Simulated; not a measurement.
# H₃O (doublet): one geometry, many settings at distance O1–H3 along a hydrogen transfer = 0.960 Å

Aim: run H₃O (doublet) at one geometry under a spread of methods and options, and see what each costs and gives.

Program: an electronic-structure code, Gaussian basis. Level of theory: the settings change from run to run. These are calculated values, not measurements.

10 further runs of the same task are left out: 2 for a mislabelled method, 4 that didn't finish, 4 set aside as unsound or not needed.

### 1 The geometry

The geometry derives from fragments relaxed apart (PBE0/def2-TZVP) and kept rigid, so it is no stationary point. A hydrogen atom is moved between rigid fragments.

4 atoms, charge 0, spin multiplicity 2.

Atoms are counted from 1 here; the program's logs count them from 0.

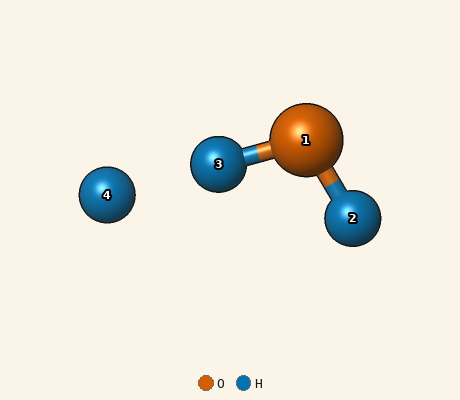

The structure; oxygen orange, hydrogen blue; atoms are numbered from 1 in the order of the file.

Geometry (Å):

```xyz
4
charge 0, multiplicity 2
O    -0.15298   -0.04909    0.00000
H    -0.40229    0.87748    0.00000
H     0.80655   -0.04909    0.00000
H     2.02402   -0.04909    0.00000
```

### 2 CASSCF(7,4)/STO-3G

Input file in.yaml:

```yaml
crystal:
  periodic: [false, false, false]
  atoms:
    - {symbol: O, position_ang: [-0.152979, -0.049094, 0.000000]}
    - {symbol: H, position_ang: [-0.402288, 0.877481, 0.000000]}
    - {symbol: H, position_ang: [0.806550, -0.049094, 0.000000]}
    - {symbol: H, position_ang: [2.024021, -0.049094, 0.000000]}
basis:
  gaussian: {orbitals: STO-3G}
magnetization: {spin_polarized: false, initial_magnetization: 1}
correlation: {active_space: {window: {electrons: 7, orbitals: 4}, states: [{multiplicity: 2, weights: [1, 0.5, 0.5]}]}}
```

Launch:

```bash
$ dft run in.yaml --threads 1 --pin off --events-out ev --progress --plain --max-ram 2393MiB
```

Output:

```text
Functional definition: HF
  name "HF"
  cite "Fock, Z. Phys. 61, 126 (1930) doi:10.1007/BF01340294"
  parent pbe
  exchange = exact_x
  correlation = 0
107 factors; integrals over basis functions are off by at most 6.0e-8 eV
mean field evaluation 1: about -2050.7421 eV, gradient 1.7e1 eV
mean field evaluation 2: about -2050.7798 eV, gradient 1.8e1 eV
mean field evaluation 4: about -2052.0551 eV, gradient 1.3e0 eV
mean field evaluation 8: about -2052.0643 eV, gradient 7.9e-4 eV
mean field -2052.06428056 eV, -75.4119713714 hartree, gradient 4.4e-6 eV, S^2 0.750000; 0 other end points of the search recorded, 0 dependent functions left out
reference -2052.06428056 eV, -75.4119713714 hartree; 6, 5 occupied and 2, 3 virtual orbitals, 107 factors
state -2051.01499516 eV, -75.3734108442 hartree
state -2047.26988531 eV, -75.2357805959 hartree
state -2044.28552988 eV, -75.1261075568 hartree
Total energy: -2048.39635138 eV, -75.2771774603 hartree
```

It took 0.06 s on 1 thread of Arm Neoverse V1, shared host.

From the report: 4 determinants; active occupations (of the averaged states) 2.00, 1.75, 1.75, 1.50.

### 3 BCCD(T) on ROHF/6-31G

Edit in.yaml of step 2 so:

```diff
@@ -8,4 +8,5 @@
 basis:
-  gaussian: {orbitals: STO-3G}
+  gaussian: {orbitals: 6-31G}
 magnetization: {spin_polarized: false, initial_magnetization: 1}
-correlation: {active_space: {window: {electrons: 7, orbitals: 4}, states: [{multiplicity: 2, weights: [1, 0.5, 0.5]}]}}
+correlation: {method: bccd_t, electrons: valence}
+scf: {omitted_lower_state_checks: [cluster_reference]}
```

The command is unchanged.

Output (excerpt; [...] marks lines left out):

```text
Functional definition: HF
  name "HF"
  cite "Fock, Z. Phys. 61, 126 (1930) doi:10.1007/BF01340294"
  parent pbe
[...]
171 factors; integrals over basis functions are off by at most 4.1e-4 eV
[...]
mean field -2080.62654807 eV, -76.4616153422 hartree, gradient 1.5e-6 eV, S^2 0.750000; 0 other end points of the search recorded, 0 dependent functions left out
1 core orbitals not correlated: weight in the atoms' cores, before any rotation towards them, 1.000 or more for the frozen orbitals, at most 0.000 for the correlated occupied ones
reference -2080.62654807 eV, -76.4616153422 hartree; 5, 4 occupied and 9, 10 virtual orbitals, 171 factors
second order -3.53365311 eV of doubles, -0.01973063 eV of singles
cycle   1  -3.62436306 eV  change   -7.0e-2 eV  update   4.0e-2
[...]
cycle  10  -3.74792153 eV  change   -1.4e-6 eV  update   5.7e-6
perturbative correction -0.03505389 eV, -0.0012882066 hartree
Total energy: -2084.40952349 eV, -76.6006371246 hartree
Checks for a lower state left out: cluster_reference
```

Run time: 0.33 s. Hardware: 1 thread of Arm Neoverse V1, shared host.

From the report: correlation -3.7830 eV; largest double amplitude 0.05.

### 4 CCSD(T) on UHF/6-31G

Edit in.yaml of step 3 so:

```diff
@@ -9,4 +9,6 @@
   gaussian: {orbitals: 6-31G}
-magnetization: {spin_polarized: false, initial_magnetization: 1}
-correlation: {method: bccd_t, electrons: valence}
-scf: {omitted_lower_state_checks: [cluster_reference]}
+magnetization: {spin_polarized: true, initial_magnetization: 1}
+correlation: {method: ccsd_t, electrons: all}
+accuracy: high
+scf: {lower_state_search: full}
+output: {forces: true}
```

The command is unchanged.

Output (excerpt; [...] marks lines left out):

```text
Functional definition: HF
  name "HF"
  cite "Fock, Z. Phys. 61, 126 (1930) doi:10.1007/BF01340294"
  parent pbe
[...]
278 factors; integrals over basis functions are off by at most 3.6e-9 eV
[...]
mean field -2080.66850721 eV, -76.4631573123 hartree, gradient 2.6e-8 eV, S^2 0.755288; 2 other end points of the search recorded, 0 dependent functions left out
reference -2080.66850721 eV, -76.4631573123 hartree; 6, 5 occupied and 9, 10 virtual orbitals, 278 factors
second order -3.54293903 eV of doubles, -0.00000000 eV of singles
cycle   1  -3.60368319 eV  change   -6.1e-2 eV  update   3.8e-2
[...]
cycle  22  -3.73593736 eV  change   5.7e-10 eV  update  7.9e-10
perturbative correction -0.03069634 eV, -0.0011280696 hartree
[...]
Total energy: -2084.43514091 eV, -76.6015785477 hartree
Atom 0 at    -0.152979    -0.049094     0.000000 Å, force    -1.425268    -0.475953    -0.000000 eV/Å
Atom 1 at    -0.402288     0.877481     0.000000 Å, force    -0.716454     0.951035     0.000000 eV/Å
Atom 2 at     0.806550    -0.049094     0.000000 Å, force     0.830817    -0.498990    -0.000000 eV/Å
Atom 3 at     2.024021    -0.049094     0.000000 Å, force     1.310905     0.023908     0.000000 eV/Å
Dipole moment:     0.294338     0.411806    -0.000000 e Å
```

It took 0.51 s on 1 thread of Arm Neoverse V1, shared host.

From the report: ⟨S²⟩ of the determinant 0.755 (pure doublet: 0.75); correlation -3.7666 eV; T1 0.009; largest double amplitude 0.05.

### 5 BCCD(T) on UHF/6-31G

Edit in.yaml of step 4 so:

```diff
@@ -10,5 +10,5 @@
 magnetization: {spin_polarized: true, initial_magnetization: 1}
-correlation: {method: ccsd_t, electrons: all}
+correlation: {method: bccd_t, electrons: all}
 accuracy: high
-scf: {lower_state_search: full}
+scf: {omitted_lower_state_checks: [cluster_reference]}
 output: {forces: true}
```

Same command.

Output (excerpt; [...] marks lines left out):

```text
Functional definition: HF
  name "HF"
  cite "Fock, Z. Phys. 61, 126 (1930) doi:10.1007/BF01340294"
  parent pbe
[...]
278 factors; integrals over basis functions are off by at most 3.6e-9 eV
[...]
mean field -2080.66850721 eV, -76.4631573123 hartree, gradient 2.6e-8 eV, S^2 0.755288; 0 other end points of the search recorded, 0 dependent functions left out
reference -2080.66850721 eV, -76.4631573123 hartree; 6, 5 occupied and 9, 10 virtual orbitals, 278 factors
second order -3.54293903 eV of doubles, -0.00000000 eV of singles
cycle   1  -3.60823295 eV  change   -6.5e-2 eV  update   3.8e-2
[...]
cycle  22  -3.73103551 eV  change  -8.5e-11 eV  update  5.5e-10
perturbative correction -0.03540054 eV, -0.0013009459 hartree
[...]
Total energy: -2084.43494326 eV, -76.6015712841 hartree
Atom 0 at    -0.152979    -0.049094     0.000000 Å, force    -1.423780    -0.474233     0.000000 eV/Å
Atom 1 at    -0.402288     0.877481     0.000000 Å, force    -0.716399     0.949608    -0.000000 eV/Å
Atom 2 at     0.806550    -0.049094     0.000000 Å, force     0.829151    -0.499263     0.000000 eV/Å
Atom 3 at     2.024021    -0.049094     0.000000 Å, force     1.311029     0.023889    -0.000000 eV/Å
Dipole moment:     0.294383     0.411839     0.000000 e Å
Checks for a lower state left out: cluster_reference
```

Wall time 0.66 s (1 thread of Arm Neoverse V1, shared host).

From the report: ⟨S²⟩ of the determinant 0.755 (pure doublet: 0.75); correlation -3.7664 eV; largest double amplitude 0.05.

### 6 CCSDT(Q)/B on UHF/STO-3G

Edit in.yaml of step 5 so:

```diff
@@ -8,7 +8,5 @@
 basis:
-  gaussian: {orbitals: 6-31G}
+  gaussian: {orbitals: STO-3G}
 magnetization: {spin_polarized: true, initial_magnetization: 1}
-correlation: {method: bccd_t, electrons: all}
-accuracy: high
-scf: {omitted_lower_state_checks: [cluster_reference]}
+correlation: {method: ccsdt_q_b, electrons: all}
 output: {forces: true}
```

Launched as before.

Output (excerpt; [...] marks lines left out):

```text
Functional definition: HF
  name "HF"
  cite "Fock, Z. Phys. 61, 126 (1930) doi:10.1007/BF01340294"
  parent pbe
[...]
107 factors; integrals over basis functions are off by at most 6.0e-8 eV
[...]
mean field -2052.13241926 eV, -75.4144754226 hartree, gradient 2.8e-6 eV, S^2 0.759339; 0 other end points of the search recorded, 0 dependent functions left out
reference -2052.13241926 eV, -75.4144754226 hartree; 6, 5 occupied and 2, 3 virtual orbitals, 107 factors
second order -0.96720090 eV of doubles, -0.00000000 eV of singles
cycle   1  -1.22038347 eV  change   -2.5e-1 eV  update   3.8e-2
[...]
cycle  11  -1.37272637 eV  change   -6.0e-7 eV  update   1.4e-6
perturbative correction -0.00035872 eV, -0.0000131828 hartree
[...]
Total energy: -2053.50550436 eV, -75.4649353693 hartree
Atom 0 at    -0.152979    -0.049094     0.000000 Å, force    -4.592046    -4.359352     0.000000 eV/Å
Atom 1 at    -0.402288     0.877481     0.000000 Å, force    -0.209423     3.690355    -0.000000 eV/Å
Atom 2 at     0.806550    -0.049094     0.000000 Å, force     3.746591     0.599942     0.000000 eV/Å
Atom 3 at     2.024021    -0.049094     0.000000 Å, force     1.054879     0.069054     0.000000 eV/Å
Dipole moment:     0.198167     0.260152    -0.000000 e Å
```

Run time: 4.1 s. Hardware: 1 thread of Arm Neoverse V1, shared host.

From the report: ⟨S²⟩ of the determinant 0.759 (pure doublet: 0.75); correlation -1.3731 eV; T1 0.009; largest double amplitude 0.05.

### 7 BCCD/6-31G*

Edit in.yaml of step 6 so:

```diff
@@ -8,5 +8,6 @@
 basis:
-  gaussian: {orbitals: STO-3G}
+  gaussian: {orbitals: "6-31G*"}
 magnetization: {spin_polarized: true, initial_magnetization: 1}
-correlation: {method: ccsdt_q_b, electrons: all}
-output: {forces: true}
+hamiltonian: {xc: {name: PBE}}
+correlation: {method: bccd, electrons: outside_noble_gas}
+scf: {lower_state_search: off}
```

Launched as before.

Output (excerpt; [...] marks lines left out):

```text
Functional definition: PBE
  name "PBE"
  cite "Perdew, Burke & Ernzerhof, Phys. Rev. Lett. 77, 3865 (1996) doi:10.1103/PhysRevLett.77.3865"
  parent pbe
[...]
221 factors; integrals over basis functions are off by at most 6.7e-4 eV
[...]
mean field -2090.14986114 eV, -76.8115906424 hartree, gradient 1.2e-6 eV, S^2 0.751564; 0 other end points of the search recorded, 0 dependent functions left out
1 core orbitals not correlated: weight in the atoms' cores, before any rotation towards them, 1.000 or more for the frozen orbitals, at most 0.000 for the correlated occupied ones
reference -2081.08975820 eV, -76.4786380006 hartree; 5, 4 occupied and 15, 16 virtual orbitals, 221 factors
second order -5.27761641 eV of doubles, -0.17676013 eV of singles
cycle   1  -5.49767488 eV  change   -4.3e-2 eV  update   3.8e-2
[...]
cycle  10  -5.62308765 eV  change    5.5e-7 eV  update   4.8e-6
Total energy: -2086.71284585 eV, -76.6852826603 hartree
Checks for a lower state left out: stability, starts, cluster_reference, orbital_swaps, neighbouring_geometries, increment
```

Run time: 0.54 s. Hardware: 1 thread of Arm Neoverse V1, shared host.

From the report: ⟨S²⟩ of the determinant 0.752 (pure doublet: 0.75); correlation -5.6231 eV; largest double amplitude 0.05.

### 8 MRCISD+Q(7,5)/6-31G

Input file in.yaml:

```yaml
crystal:
  periodic: [false, false, false]
  atoms:
    - {symbol: O, position_ang: [-0.152979, -0.049094, 0.000000]}
    - {symbol: H, position_ang: [-0.402288, 0.877481, 0.000000]}
    - {symbol: H, position_ang: [0.806550, -0.049094, 0.000000]}
    - {symbol: H, position_ang: [2.024021, -0.049094, 0.000000]}
basis:
  gaussian: {orbitals: 6-31G}
magnetization: {spin_polarized: false, initial_magnetization: 1}
correlation: {method: fic_mrcisd_q, electrons: all, active_space: {window: {electrons: 7, orbitals: 5}}}
```

Same command.

Output (excerpt; [...] marks lines left out):

```text
Functional definition: HF
  name "HF"
  cite "Fock, Z. Phys. 61, 126 (1930) doi:10.1007/BF01340294"
  parent pbe
[...]
171 factors; integrals over basis functions are off by at most 4.1e-4 eV
[...]
mean field -2080.62654807 eV, -76.4616153422 hartree, gradient 1.5e-6 eV, S^2 0.750000; 0 other end points of the search recorded, 0 dependent functions left out
reference -2080.62654807 eV, -76.4616153422 hartree; 6, 5 occupied and 9, 10 virtual orbitals, 171 factors
state -2081.28401168 eV, -76.4857766843 hartree
contracted CI cycle   1: correlation 0.00000000 eV, 0.0000000000 hartree, residual 1.76e1 eV
contracted CI cycle   2: correlation -2.84469261 eV, -0.1045405254 hartree, residual 3.57e0 eV
contracted CI cycle   3: correlation -3.00008741 eV, -0.1102511790 hartree, residual 9.75e-1 eV
contracted CI cycle   4: correlation -3.01149043 eV, -0.1106702322 hartree, residual 2.32e-1 eV
contracted CI cycle   5: correlation -3.01219013 eV, -0.1106959454 hartree, residual 6.00e-2 eV
contracted CI cycle   6: correlation -3.01223583 eV, -0.1106976250 hartree, residual 1.79e-2 eV
contracted CI cycle   7: correlation -3.01224055 eV, -0.1106977983 hartree, residual 6.38e-3 eV
contracted CI cycle   8: correlation -3.01224111 eV, -0.1106978189 hartree, residual 1.95e-3 eV
contracted CI cycle   9: correlation -3.01224116 eV, -0.1106978207 hartree, residual 5.10e-4 eV
state -2081.28401168 eV, -76.4857766843 hartree; corrected -2084.40156789 eV, -76.6003447620 hartree
Total energy: -2084.40156789 eV, -76.6003447620 hartree
```

Run time: 0.36 s. Hardware: 1 thread of Arm Neoverse V1, shared host.

From the report: 50 determinants; active occupations 2.00, 2.00, 1.98, 1.00, 0.02.

### 9 BCCD on ROHF/def2-TZVP

Edit in.yaml of step 8 so:

```diff
@@ -8,4 +8,7 @@
 basis:
-  gaussian: {orbitals: 6-31G}
+  gaussian: {orbitals: def2-TZVP}
 magnetization: {spin_polarized: false, initial_magnetization: 1}
-correlation: {method: fic_mrcisd_q, electrons: all, active_space: {window: {electrons: 7, orbitals: 5}}}
+correlation: {method: bccd, electrons: all, diis_vectors: 2}
+accuracy: high
+scf: {lower_state_search: light}
+output: {forces: true}
```

Launched as before.

Output (excerpt; [...] marks lines left out):

```text
Functional definition: HF
  name "HF"
  cite "Fock, Z. Phys. 61, 126 (1930) doi:10.1007/BF01340294"
  parent pbe
[...]
771 factors; integrals over basis functions are off by at most 3.8e-9 eV
[...]
mean field -2082.72238775 eV, -76.5386360300 hartree, gradient 1.5e-8 eV, S^2 0.750000; 0 other end points of the search recorded, 0 dependent functions left out
[...]
reference -2082.72238775 eV, -76.5386360300 hartree; 6, 5 occupied and 43, 44 virtual orbitals, 771 factors
second order -7.55708354 eV of doubles, -0.01855778 eV of singles
cycle   1  -7.61763034 eV  change   -4.1e-2 eV  update   4.5e-2
[...]
cycle  31  -7.77813522 eV  change   4.0e-10 eV  update  8.9e-10
[...]
Total energy: -2090.50052297 eV, -76.8244772272 hartree
Atom 0 at    -0.152979    -0.049094     0.000000 Å, force    -1.187080    -0.095467     0.000000 eV/Å
Atom 1 at    -0.402288     0.877481     0.000000 Å, force    -0.016997     0.100368    -0.000000 eV/Å
Atom 2 at     0.806550    -0.049094     0.000000 Å, force     0.075068    -0.016381    -0.000000 eV/Å
Atom 3 at     2.024021    -0.049094     0.000000 Å, force     1.129009     0.011480    -0.000000 eV/Å
Dipole moment:     0.263576     0.343210     0.000000 e Å
```

It took 13 s on 1 thread of Arm Neoverse V1, shared host; peak memory 0.36 GiB.

From the report: correlation -7.7781 eV; largest double amplitude 0.04.

### 10 The runs in one table

Where basis and cores are those of an earlier FCI/6-31G run (-2084.4250 eV), and the state is the same kind, the miss against it is given.

| level | correlated | functions | energy (eV) | from FCI (meV) | time |
| --- | --- | --- | --- | --- | --- |
| CASSCF(7,4)/STO-3G (mean of several states) |  | 8 | -2048.3964 |  | 0.06 s |
| BCCD(T) on ROHF/6-31G | valence | 15 | -2084.4095 | 15.5 | 0.33 s |
| CCSD(T) on UHF/6-31G | all | 15 | -2084.4351 |  | 0.51 s |
| BCCD(T) on UHF/6-31G | all | 15 | -2084.4349 |  | 0.66 s |
| CCSDT(Q)/B on UHF/STO-3G | all | 8 | -2053.5055 |  | 4.1 s |
| BCCD/6-31G* (on PBE orbitals) | outside noble gas | 21 | -2086.7128 |  | 0.54 s |
| MRCISD+Q(7,5)/6-31G | all | 15 | -2084.4016 |  | 0.36 s |
| BCCD on ROHF/def2-TZVP | all | 49 | -2090.5005 |  | 13 s |

### 11 Summary of results

| quantity | value |
| --- | --- |
| runs | 8 |
| quickest | CASSCF(7,4)/STO-3G (mean of several states), 0.06 s |
| slowest | BCCD on ROHF/def2-TZVP, 13 s |

Total energies in different bases, with other cores or another treatment of relativity can't be set against each other. BCCD on ROHF/def2-TZVP took 217 times as long as CASSCF(7,4)/STO-3G (mean of several states); the jobs differ in more than the method.
